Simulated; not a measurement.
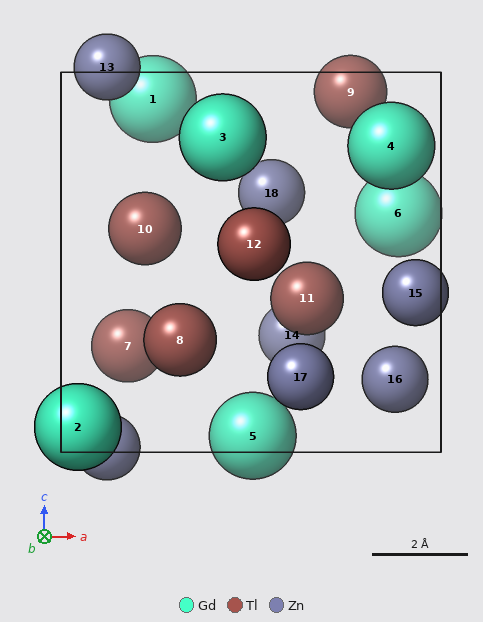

*The starting structure (spheres-only view of the cell of the calculation, along the b axis; atoms are numbered from 1 in the order of the input). An atom can appear more than once, as a periodic image.*

**Run report: GdTlZn, molecular dynamics (part 1 of 5)**

System: GdTlZn (disordered cell, 18 atoms in the cell).
Method: DFT PBE, scalar-relativistic, plane waves, PAW, spin-polarised.

The structure derives from a Materials Project entry. It belongs to a series of runs on one base structure; here: quench, thermostat set-point from 2760 to 300 K. Figures and captions count atoms from 1; the log counts them from 0 in places.

Input file:
```yaml
crystal:
  lattice:
    - [8.0747905256, 0.0, 0.0]
    - [0.0, 8.0747905256, 0.0]
    - [0.0, 0.0, 8.0747905256]
  atoms:
    - { symbol: Gd, position: [0.2416424217, 0.9107812233, 0.9296796968], spin: 7.81 }
    - { symbol: Gd, position: [0.0445374529, 0.1613385738, 0.0665222465], spin: 7.81 }
    - { symbol: Gd, position: [0.4256289174, 0.2848690776, 0.8286909652], spin: 7.81 }
    - { symbol: Gd, position: [0.8693785256, 0.419861666, 0.8067726655], spin: 7.81 }
    - { symbol: Gd, position: [0.5044602718, 0.6411690266, 0.0434085538], spin: 7.81 }
    - { symbol: Gd, position: [0.8881469388, 0.9177400759, 0.6289997034], spin: 7.81 }
    - { symbol: Tl, position: [0.175858982, 0.8272971181, 0.2800941523] }
    - { symbol: Tl, position: [0.3134021851, 0.3409037892, 0.295778259] }
    - { symbol: Tl, position: [0.761910473, 0.7878762824, 0.9490800811] }
    - { symbol: Tl, position: [0.2209545966, 0.6200541127, 0.5886639657] }
    - { symbol: Tl, position: [0.6476232111, 0.589846008, 0.4047707018] }
    - { symbol: Tl, position: [0.5081510059, 0.132498421, 0.5477239989] }
    - { symbol: Zn, position: [0.121289373, 0.5716777447, 0.0138991206] }
    - { symbol: Zn, position: [0.6077405944, 0.9264608132, 0.3077358112] }
    - { symbol: Zn, position: [0.9329475233, 0.3451161066, 0.4200345411] }
    - { symbol: Zn, position: [0.8791544676, 0.4937506197, 0.1918828614] }
    - { symbol: Zn, position: [0.6306476485, 0.240536063, 0.1989389238] }
    - { symbol: Zn, position: [0.5542471904, 0.7456870514, 0.6834047568] }
basis:
  ecutwfc: 420
kpoints:
  mp_grid: { grid: [1, 1, 1] }
hamiltonian:
  xc: pbe
scf:
  occupations: { method: gaussian, width: 0.1 }
  lower_state_search: "off"
  convergence: { dr2_threshold: 1.0e-06 }
output:
  forces: true
  stress: true
  eigenvalues: true
  populations: true
magnetization:
  spin_polarized: true
md:
  timestep: 3.0
  n_steps: 141
  ensemble: nvt_langevin
  friction: 0.04
  temperature: 2760
  initial_velocities: maxwell_boltzmann
  seed: 604524
  temperature_schedule: [{ n_steps: 141, end_temperature: 300 }]
```

Run as:
```bash
dft run input.yaml --threads 8 --pin off --max-ram 14336MiB --backend cpu --events-out ev --progress --plain --runs-dir out
```

Log:
```
Warning: md: disabling space-group detection — thermal motion breaks the input geometry's symmetry, so no spatial operation reduces the k-mesh or symmetrises the density; time reversal is kept, so that k and −k are solved as one point where they differ and the mesh holds both, and exact exchange and, on two spinor components, a DFT+U term hold to it where the run has them: on two components no moment then forms, and a state that bears one, which a typed moment (crystal.atoms[].spin; refused beside efield: under a hybrid functional) reaches, can lie lower, under hf by electronvolts; crystal.symmetry.detect: false (a key that needs symmetry detection or time reversal refuses this as the deck is read) with time_reversal: false beside it drops time reversal too
Warning: scf.convergence.dr2_threshold = 1e-6 eV is looser than this run's default, which is 1e-7 eV or tighter. The error in the forces grows as the threshold's square root, so leave the key out unless less accurate forces are enough
Warning: output.stress: scf.convergence.dr2_threshold = 1e-6 eV is looser than the 1.8e-9 eV advised for a printed stress (1e-10 eV for each atom of the cell: 18). What an SCF threshold leaves in a stress goes as its square root, and in the free energy as the threshold itself, and one threshold admits the most on a small cell: of the crystals measured, under no hybrid functional and no lock of the moments, on runs that ended without the residual-converged pass, on stresses that held no estimate of that error, the worst erred by over 100 MPa in a component at 1e-7 eV an atom and by under 5 at 1e-10. Set scf.convergence.dr2_threshold to 1.8e-9 eV or tighter. The threshold is an SCF's pass mark: one that does not reach it within its budget of iterations ends unconverged, or closes short of it on a stop that the run arms, and scf.convergence.dr2_threshold's page says what that costs each kind of run
Gd: projections on atomic orbitals take those of the free atom [Kr 4d10] 4f7 5s2 5p6 5d1 6s2, of charge +0.00 (hamiltonian.pseudopotentials.projection_atoms); the dataset's partial waves leave at most 2.5e-4 of an orbital's norm unspanned inside its sphere
Engine: dft, aarch64-unknown-linux-gnu
Pseudopotentials: kind: paw
Pseudopotential: Gd, paw, valence charge 18, recommended cutoff 420 eV (normal), Gd.paw
Pseudopotential: Tl, paw, valence charge 13, recommended cutoff 420 eV (normal), Tl.paw
Pseudopotential: Zn, paw, valence charge 12, recommended cutoff 420 eV (normal), Zn.paw
Functional definition: PBE
  parameter kappa = 0.804
  parameter beta = 0.06672455060314922
  exchange = pbe_x(kappa = kappa, mu = beta*pi^2/3)
  correlation = pbe_c(beta = beta)
Crystal: 18 atoms, lattice volume = 526.494 Å³
Basis set: ecut = 420 eV, 10395 PW (Γ), exchange–correlation on 108×108×108 points (8 copies of the dense FFT grid, shifted against one another)
Bands: 183, of which v1, the nominal top of the filled ones, is band 129 counted from 1 (128 counted from 0)
Symmetry: 1 space group operations
k-points: 1
Non-local potential: Gd, projectors of the file, l = 0: 3, l = 1: 2, l = 2: 2, l = 3: 3
Non-local potential: Tl, projectors of the file, l = 0: 2, l = 1: 2, l = 2: 2, l = 3: 1
Non-local potential: Zn, projectors of the file, l = 0: 2, l = 1: 2, l = 2: 3, l = 3: 1
PAW form: soft (Blöchl's): semilocal exchange-correlation on the pseudo side does not see the compensation charge
PAW one-centre angular grid: Gd, 590 points (default); XC on 64 Gauss nodes
PAW one-centre angular grid: Tl, 590 points (default); XC on 64 Gauss nodes
PAW one-centre angular grid: Zn, 590 points (default); XC on 64 Gauss nodes
Initial density: superposition of atomic densities (chi_scale 0.1, normalization cell)
Starting moments: Σ|m| = 46.86 μB on 6 of 18 sites
Initial wavefunctions: pseudopotential atomic-orbital guess
Functional: x = pbe(κ = 0.804, μ = 0.2195149727645171), c = pbe(β = 0.06672455060314922)
SCF iter   1: F=—  HF=-144557.157121 eV  |F-HF|=—  |Δ(HF+E_count)|=         —  Δρ=1.38e-1 (↑1.31e-1 ↓1.38e-1)  dr2=6.37e1  dr2_m=8.25e1  M=46.233 μB ∫|m|=46.510 μB  β_m=0.13  ethr=3.10e-3  ⟨swp⟩=6.0  Hψ=1306  notcnv=0  defer=5
Mixer restart at iter 1: flushing history
preconditioner: auto → Kerker (q_TF=auto, 2.422 Å⁻¹)  [metal: Δε(μ)=0.034 eV  Ē_g=10.068 eV  σ=0.100 eV  W_gap=0.19  n_scr=122 (ndim 8)  ℏωp=25.4 eV  f_vac=0.005  D(μ)=36.55/eV (n_scr^D=388)]
spin=Collinear: Kerker preconditioning applied to the charge; magnetization (m = ρ↑ − ρ↓) channel mixes plain (no charge-response kernel on spin).
SCF iter   2: F=—  HF=-144559.851094 eV  |F-HF|=—  |Δ(HF+E_count)|=    2.69e0  Δρ=1.32e-1 (↑1.13e-1 ↓1.32e-1)  dr2=4.61e1  dr2_m=6.61e1  M=46.133 μB ∫|m|=46.439 μB  β_m=0.02  ethr=3.10e-3  ⟨swp⟩=3.0  Hψ=561  notcnv=0  defer=47
Mixer restart at iter 2: flushing history
SCF iter   3: F=—  HF=-144559.886084 eV  |F-HF|=—  |Δ(HF+E_count)|=   3.50e-2  Δρ=1.29e-1 (↑1.11e-1 ↓1.29e-1)  dr2=1.74e1  dr2_m=6.73e1  M=47.323 μB ∫|m|=47.612 μB  β_m=0.02  ethr=3.10e-3  ⟨swp⟩=1.5  Hψ=400  notcnv=0  defer=47
Mixer restart at iter 3: flushing history
SCF iter   4: F=—  HF=-144560.002527 eV  |F-HF|=—  |Δ(HF+E_count)|=   1.16e-1  Δρ=1.34e-1 (↑1.10e-1 ↓1.34e-1)  dr2=1.30e1  dr2_m=7.07e1  M=48.359 μB ∫|m|=48.640 μB  β_m=0.13  ethr=3.10e-3  ⟨swp⟩=1.5  Hψ=409  notcnv=0  defer=47
Mixer restart at iter 4: flushing history
SCF iter   5: F=—  HF=-144559.701763 eV  |F-HF|=—  |Δ(HF+E_count)|=   3.01e-1  Δρ=1.18e-1 (↑9.65e-2 ↓1.18e-1)  dr2=1.15e1  dr2_m=5.44e1  M=47.868 μB ∫|m|=48.183 μB  β_m=0.35  ethr=3.10e-3  ⟨swp⟩=1.5  Hψ=354  notcnv=0  defer=47
Mixer restart at iter 5: flushing history
SCF iter   6: F=—  HF=-144558.179898 eV  |F-HF|=—  |Δ(HF+E_count)|=    1.52e0  Δρ=7.77e-2 (↑6.48e-2 ↓7.77e-2)  dr2=1.04e1  dr2_m=2.37e1  M=46.652 μB ∫|m|=47.042 μB  β_m=0.88  ethr=3.10e-3  ⟨swp⟩=2.5  Hψ=687  notcnv=0  defer=47
Mixer restart at iter 6: flushing history
SCF iter   7: F=—  HF=-144554.860754 eV  |F-HF|=—  |Δ(HF+E_count)|=    3.32e0  Δρ=5.64e-2 (↑1.25e-2 ↓5.64e-2)  dr2=2.59e1  dr2_m=4.00e0  M=44.529 μB ∫|m|=44.884 μB  β_m=0.02  ethr=3.10e-3  ⟨swp⟩=2.5  Hψ=652  notcnv=0  defer=47
Mixer restart at iter 7: flushing history
SCF iter   8: F=—  HF=-144555.400079 eV  |F-HF|=—  |Δ(HF+E_count)|=   5.39e-1  Δρ=2.75e-2 (↑1.21e-2 ↓2.75e-2)  dr2=1.05e1  dr2_m=1.35e0  M=45.840 μB ∫|m|=46.265 μB  β_m=0.02  ethr=3.10e-3  ⟨swp⟩=1.5  Hψ=454  notcnv=0  defer=47
Mixer restart at iter 8: flushing history
SCF iter   9: F=—  HF=-144555.947685 eV  |F-HF|=—  |Δ(HF+E_count)|=   5.48e-1  Δρ=2.27e-2 (↑1.19e-2 ↓2.27e-2)  dr2=7.04e0  dr2_m=1.06e0  M=45.936 μB ∫|m|=46.385 μB  β_m=0.30  ethr=3.10e-3  ⟨swp⟩=1.5  Hψ=335  notcnv=0  defer=47
SCF iter  10: F=—  HF=-144566.868245 eV  |F-HF|=—  |Δ(HF+E_count)|=    1.09e1  Δρ=2.42e-1 (↑1.48e-2 ↓2.42e-1)  dr2=4.59e2  dr2_m=6.63e1  M=39.029 μB ∫|m|=39.545 μB  β_m=0.30  ethr=2.73e-3  ⟨swp⟩=2.0  Hψ=548  notcnv=0  defer=47
SCF iter  11: F=—  HF=-144565.677908 eV  |F-HF|=—  |Δ(HF+E_count)|=    1.19e0  Δρ=6.52e-2 (↑4.69e-2 ↓6.52e-2)  dr2=6.23e0  dr2_m=1.46e1  M=45.945 μB ∫|m|=46.342 μB  β_m=0.30  ethr=2.73e-3  ⟨swp⟩=4.0  Hψ=790  notcnv=0  defer=56
SCF iter  12: F=—  HF=-144567.538578 eV  |F-HF|=—  |Δ(HF+E_count)|=    1.86e0  Δρ=5.09e-2 (↑3.15e-2 ↓5.09e-2)  dr2=4.46e0  dr2_m=7.84e0  M=46.131 μB ∫|m|=46.657 μB  β_m=0.30  ethr=2.41e-3  ⟨swp⟩=3.5  Hψ=533  notcnv=0  defer=46
SCF iter  13: F=—  HF=-144568.427021 eV  |F-HF|=—  |Δ(HF+E_count)|=   8.88e-1  Δρ=3.98e-2 (↑1.85e-2 ↓3.98e-2)  dr2=4.17e0  dr2_m=3.98e0  M=45.958 μB ∫|m|=46.412 μB  β_m=0.30  ethr=1.73e-3  ⟨swp⟩=3.5  Hψ=709  notcnv=0  defer=49
SCF iter  14: F=—  HF=-144568.781467 eV  |F-HF|=—  |Δ(HF+E_count)|=   3.54e-1  Δρ=3.27e-2 (↑1.19e-2 ↓3.27e-2)  dr2=4.65e0  dr2_m=2.20e0  M=45.866 μB ∫|m|=46.303 μB  β_m=0.30  ethr=1.61e-3  ⟨swp⟩=3.0  Hψ=463  notcnv=0  defer=50
SCF iter  15: F=—  HF=-144568.889400 eV  |F-HF|=—  |Δ(HF+E_count)|=   1.08e-1  Δρ=2.50e-2 (↑6.87e-3 ↓2.50e-2)  dr2=2.85e0  dr2_m=1.13e0  M=46.063 μB ∫|m|=46.588 μB  β_m=1.00  ethr=1.61e-3  ⟨swp⟩=3.0  Hψ=375  notcnv=0  defer=50
SCF iter  16: F=—  HF=-144568.787056 eV  |F-HF|=—  |Δ(HF+E_count)|=   1.02e-1  Δρ=1.27e-2 (↑8.64e-3 ↓1.27e-2)  dr2=2.90e0  dr2_m=9.16e-2  M=45.938 μB ∫|m|=46.429 μB  β_m=0.30  ethr=1.11e-3  ⟨swp⟩=2.0  Hψ=729  notcnv=0  defer=49
Mixer restart at iter 16: flushing history
spin-set hold released at iteration 16 (site moments' squared step at or under half its running peak, from the soft ceiling on): the magnetisation degrees of freedom join the quasi-Newton model from the next iteration; the mixer history was flushed
SCF iter  17: F=—  HF=-144568.611348 eV  |F-HF|=—  |Δ(HF+E_count)|=   1.76e-1  Δρ=1.53e-2 (↑3.34e-3 ↓1.53e-2)  dr2=1.89e0  dr2_m=3.03e-1  M=45.890 μB ∫|m|=46.374 μB  β_m=0.35  ethr=1.11e-3  ⟨swp⟩=4.5  Hψ=920  notcnv=0  defer=46
SCF iter  18: F=—  HF=-144568.878492 eV  |F-HF|=—  |Δ(HF+E_count)|=   2.67e-1  Δρ=2.24e-2 (↑3.71e-3 ↓2.24e-2)  dr2=4.58e0  dr2_m=4.95e-1  M=45.752 μB ∫|m|=46.189 μB  β_m=0.28  ethr=7.33e-4  ⟨swp⟩=3.5  Hψ=748  notcnv=0  defer=47
SCF iter  19: F=—  HF=-144568.739499 eV  |F-HF|=—  |Δ(HF+E_count)|=   1.39e-1  Δρ=1.11e-2 (↑1.96e-3 ↓1.11e-2)  dr2=1.12e0  dr2_m=1.15e-1  M=46.075 μB ∫|m|=46.682 μB  β_m=0.28  ethr=7.33e-4  ⟨swp⟩=3.0  Hψ=446  notcnv=0  defer=47
SCF iter  20: F=—  HF=-144568.600380 eV  |F-HF|=—  |Δ(HF+E_count)|=   1.39e-1  Δρ=5.39e-3 (↑1.21e-3 ↓5.39e-3)  dr2=2.25e-1  dr2_m=3.74e-2  M=45.979 μB ∫|m|=46.520 μB  β_m=0.32  ethr=4.36e-4  ⟨swp⟩=2.5  Hψ=510  notcnv=0  defer=46
SCF iter  21: F=—  HF=-144568.617046 eV  |F-HF|=—  |Δ(HF+E_count)|=   1.67e-2  Δρ=9.33e-3 (↑8.83e-4 ↓9.33e-3)  dr2=7.21e-1  dr2_m=1.02e-1  M=45.964 μB ∫|m|=46.485 μB  β_m=0.24  ethr=8.72e-5  ⟨swp⟩=2.0  Hψ=571  notcnv=0  defer=46  recentre
SCF iter  22: F=—  HF=-144568.596745 eV  |F-HF|=—  |Δ(HF+E_count)|=   2.03e-2  Δρ=2.81e-3 (↑7.79e-4 ↓2.81e-3)  dr2=5.88e-2  dr2_m=1.18e-2  M=45.986 μB ∫|m|=46.532 μB  β_m=0.30  ethr=8.72e-5  ⟨swp⟩=2.0  Hψ=429  notcnv=0  defer=47
SCF iter  23: F=—  HF=-144568.595568 eV  |F-HF|=—  |Δ(HF+E_count)|=   1.18e-3  Δρ=2.08e-3 (↑3.83e-4 ↓2.08e-3)  dr2=3.17e-2  dr2_m=5.34e-3  M=45.979 μB ∫|m|=46.528 μB  β_m=0.29  ethr=2.28e-5  ⟨swp⟩=2.0  Hψ=378  notcnv=0  defer=47
SCF iter  24: F=—  HF=-144568.595640 eV  |F-HF|=—  |Δ(HF+E_count)|=   7.15e-5  Δρ=2.45e-3 (↑3.01e-4 ↓2.45e-3)  dr2=4.76e-2  dr2_m=7.32e-3  M=45.966 μB ∫|m|=46.507 μB  β_m=0.23  ethr=1.23e-5  ⟨swp⟩=2.0  Hψ=352  notcnv=0  defer=47
SCF iter  25: F=—  HF=-144568.594369 eV  |F-HF|=—  |Δ(HF+E_count)|=   1.27e-3  Δρ=7.50e-4 (↑2.54e-4 ↓7.50e-4)  dr2=6.70e-3  dr2_m=5.89e-4  M=45.975 μB ∫|m|=46.523 μB  β_m=0.37  ethr=1.23e-5  ⟨swp⟩=1.0  Hψ=319  notcnv=0  defer=47
SCF iter  26: F=—  HF=-144568.598646 eV  |F-HF|=—  |Δ(HF+E_count)|=   4.28e-3  Δρ=5.58e-3 (↑1.53e-4 ↓5.58e-3)  dr2=2.22e-1  dr2_m=3.79e-2  M=45.908 μB ∫|m|=46.424 μB  β_m=0.35  ethr=2.60e-6  ⟨swp⟩=2.5  Hψ=588  notcnv=0  defer=47  recentre
SCF iter  27: F=—  HF=-144568.594631 eV  |F-HF|=—  |Δ(HF+E_count)|=   4.01e-3  Δρ=8.11e-4 (↑1.63e-4 ↓8.11e-4)  dr2=5.97e-3  dr2_m=7.01e-4  M=45.975 μB ∫|m|=46.524 μB  β_m=0.31  ethr=2.60e-6  ⟨swp⟩=2.0  Hψ=624  notcnv=0  defer=47
SCF iter  28: F=—  HF=-144568.594569 eV  |F-HF|=—  |Δ(HF+E_count)|=   6.28e-5  Δρ=3.75e-4 (↑7.85e-5 ↓3.75e-4)  dr2=1.38e-3  dr2_m=1.75e-4  M=45.964 μB ∫|m|=46.508 μB  β_m=0.28  ethr=2.31e-6  ⟨swp⟩=1.0  Hψ=319  notcnv=0  defer=47
SCF iter  29: F=—  HF=-144568.594535 eV  |F-HF|=—  |Δ(HF+E_count)|=   3.40e-5  Δρ=2.65e-4 (↑5.62e-5 ↓2.65e-4)  dr2=6.11e-4  dr2_m=9.79e-5  M=45.962 μB ∫|m|=46.506 μB  β_m=0.54  ethr=5.33e-7  ⟨swp⟩=2.0  Hψ=350  notcnv=0  defer=47
SCF iter  30: F=—  HF=-144568.595429 eV  |F-HF|=—  |Δ(HF+E_count)|=   8.95e-4  Δρ=1.63e-4 (↑2.92e-5 ↓1.63e-4)  dr2=2.46e-4  dr2_m=2.70e-5  M=45.959 μB ∫|m|=46.502 μB  β_m=0.48  ethr=2.37e-7  ⟨swp⟩=2.0  Hψ=409  notcnv=0  defer=47
SCF iter  31: F=—  HF=-144568.595448 eV  |F-HF|=—  |Δ(HF+E_count)|=   1.87e-5  Δρ=2.26e-4 (↑2.42e-5 ↓2.26e-4)  dr2=4.27e-4  dr2_m=5.27e-5  M=45.963 μB ∫|m|=46.509 μB  β_m=0.33  ethr=9.55e-8  ⟨swp⟩=2.0  Hψ=573  notcnv=0  defer=47
SCF iter  32: F=—  HF=-144568.595424 eV  |F-HF|=—  |Δ(HF+E_count)|=   2.42e-5  Δρ=1.07e-4 (↑1.42e-5 ↓1.07e-4)  dr2=9.39e-5  dr2_m=1.24e-5  M=45.962 μB ∫|m|=46.507 μB  β_m=0.61  ethr=9.55e-8  ⟨swp⟩=1.5  Hψ=335  notcnv=0  defer=47
SCF iter  33: F=—  HF=-144568.595428 eV  |F-HF|=—  |Δ(HF+E_count)|=   4.39e-6  Δρ=1.34e-4 (↑1.44e-5 ↓1.34e-4)  dr2=1.65e-4  dr2_m=1.87e-5  M=45.961 μB ∫|m|=46.506 μB  β_m=0.61  ethr=3.64e-8  ⟨swp⟩=2.0  Hψ=385  notcnv=0  defer=47
SCF iter  34: F=—  HF=-144568.595428 eV  |F-HF|=—  |Δ(HF+E_count)|=   1.65e-7  Δρ=1.84e-4 (↑1.16e-5 ↓1.84e-4)  dr2=2.79e-4  dr2_m=3.83e-5  M=45.960 μB ∫|m|=46.504 μB  β_m=0.38  ethr=3.64e-8  ⟨swp⟩=2.0  Hψ=362  notcnv=0  defer=47
SCF iter  35: F=—  HF=-144568.595422 eV  |F-HF|=—  |Δ(HF+E_count)|=   6.57e-6  Δρ=7.91e-5 (↑6.14e-6 ↓7.91e-5)  dr2=5.24e-5  dr2_m=7.12e-6  M=45.961 μB ∫|m|=46.505 μB  β_m=0.36  ethr=3.64e-8  ⟨swp⟩=1.0  Hψ=319  notcnv=0  defer=47
SCF iter  36: F=—  HF=-144568.595420 eV  |F-HF|=—  |Δ(HF+E_count)|=   1.49e-6  Δρ=2.26e-5 (↑4.97e-6 ↓2.26e-5)  dr2=5.03e-6  dr2_m=5.40e-7  M=45.961 μB ∫|m|=46.505 μB  β_m=0.38  ethr=2.03e-8  ⟨swp⟩=1.0  Hψ=319  notcnv=0  defer=47
SCF iter  37: F=—  HF=-144568.595420 eV  |F-HF|=—  |Δ(HF+E_count)|=   7.33e-8  Δρ=2.59e-5 (↑3.23e-6 ↓2.59e-5)  dr2=5.53e-6  dr2_m=7.99e-7  M=45.961 μB ∫|m|=46.504 μB  β_m=0.38  ethr=1.95e-9  ⟨swp⟩=2.0  Hψ=343  notcnv=0  defer=47
SCF iter  38: F=—  HF=-144568.595420 eV  |F-HF|=—  |Δ(HF+E_count)|=   2.35e-8  Δρ=1.78e-5 (↑2.18e-6 ↓1.78e-5)  dr2=2.49e-6  dr2_m=3.78e-7  M=45.960 μB ∫|m|=46.504 μB  β_m=0.33  ethr=1.95e-9  ⟨swp⟩=1.0  Hψ=319  notcnv=0  defer=47
SCF iter  39: F=-144568.595419 eV  HF=-144568.595420 eV  |F-HF|=7.87e-7  |Δ(HF+E_count)|=   2.05e-8  Δρ=9.08e-6 (↑1.54e-6 ↓9.08e-6)  dr2=8.11e-7  dr2_m=8.84e-8  M=45.961 μB ∫|m|=46.505 μB  ethr=3.88e-10  ⟨swp⟩=11.5  Hψ=1703  notcnv=0
SCF 1 converged in 39 iterations: F = -144568.595419 eV  dr2 = 8.11e-7
  greatest PAW one-centre occupation: 1.000 electrons in one spin orbital (limit 2), on the Gd atom at site 4 (counted from 0), in its partial waves of l = 0
md step     0: t =     0.00 fs  T =  2606.7 K (target 2760.0 K)  F+E_penalty+E_count = -144568.59541926 eV  E_kin = 6.064879 eV  P_inst = 2.4153 GPa  (39 SCF iters)
Initial density: handed on by an earlier stage of this run
Starting moments: Σ|m| = 46.86 μB on 6 of 18 sites; this step starts from the density that it was given
Initial wavefunctions: those handed on with the density
iter 1 solved again at ethr=5.85e-6 eV; its pass at ethr=3.10e-3 eV (dr2=1.51e-2 eV) is discarded
```

Timing: the PBE dynamics run behind this (18 atoms in its input) needed 12 min (wall time) on 8 threads of Arm Neoverse V1, with a peak memory of 1 GiB. The host was shared with other jobs. The program was a development build.
